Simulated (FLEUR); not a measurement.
System: Sc₂C, space group P-3m1 (No. 164).

The given structure:
```cif
data_structure
_symmetry_space_group_name_H-M 'P 1'
_symmetry_Int_Tables_number 1
_cell_length_a 3.3328
_cell_length_b 3.3328
_cell_length_c 5.6499
_cell_angle_alpha 90.000
_cell_angle_beta 90.000
_cell_angle_gamma 120.000
_cell_volume 54.35
loop_
_atom_site_label
_atom_site_type_symbol
_atom_site_fract_x
_atom_site_fract_y
_atom_site_fract_z
_atom_site_occupancy
Sc1 Sc 0.33333 0.66667 0.28244 1
Sc2 Sc 0.66667 0.33333 0.71756 1
C1 C 0.00000 0.00000 0.50000 1
```

Calculation (FLEUR MaX-R8.1 (later development tree)): all-electron LAPW DFT, no spin polarisation; energies at scaled volumes of the given cell, shape and fractions fixed, counted from the fit's minimum, third-order Birch-Murnaghan fit. Level: PBE.

| setting | value |
| --- | --- |
| k mesh | 9×9×5 |
| occupations | Fermi–Dirac |
| smearing width | 0.05 eV |
| potentials | all electron |
| program settings | basis FLAPW, kmax 4.17 1/bohr |

Predict the energy against volume. The volume takes the values 17.03, 17.39, 17.75, 18.12, 18.48, 18.84, 19.20 Å³/atom.

A third-order Birch–Murnaghan fit gives V0 = 18.04 Å³/atom, B0 = 104 GPa and B′ = 3.7. The energy is 20.06 meV/atom at volume 17.03 Å³/atom and 22.30 meV/atom at 19.20 Å³/atom; the lowest computed point is at volume 18.12 Å³/atom (0.07 meV/atom), in a single well.

```tsv
volume (Å³/atom)	energy (meV/atom)
17.03	20.06
17.39	8.02
17.75	1.46
18.12	0.07
18.48	3.42
18.84	10.95
19.20	22.30
```

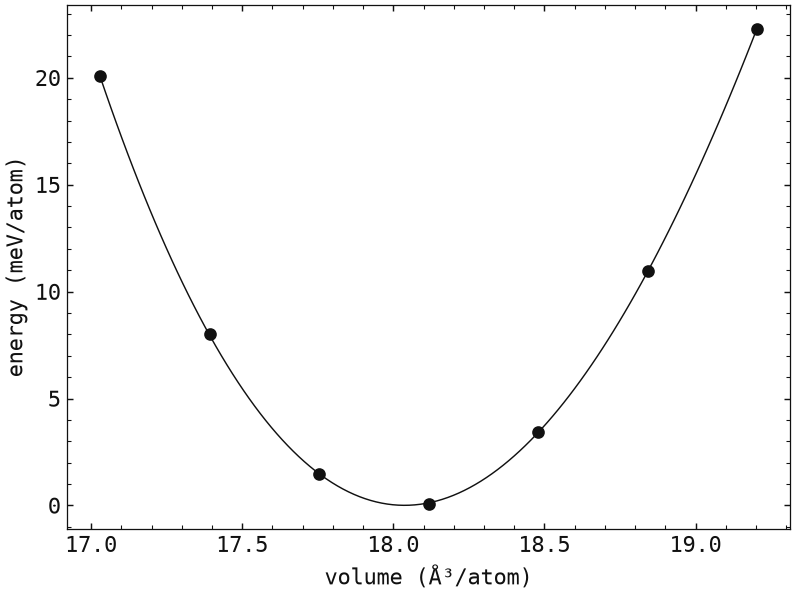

Limits of the calculation: shape and atomic fractions are frozen while scaling, which makes layered, chain and framework solids too stiff.
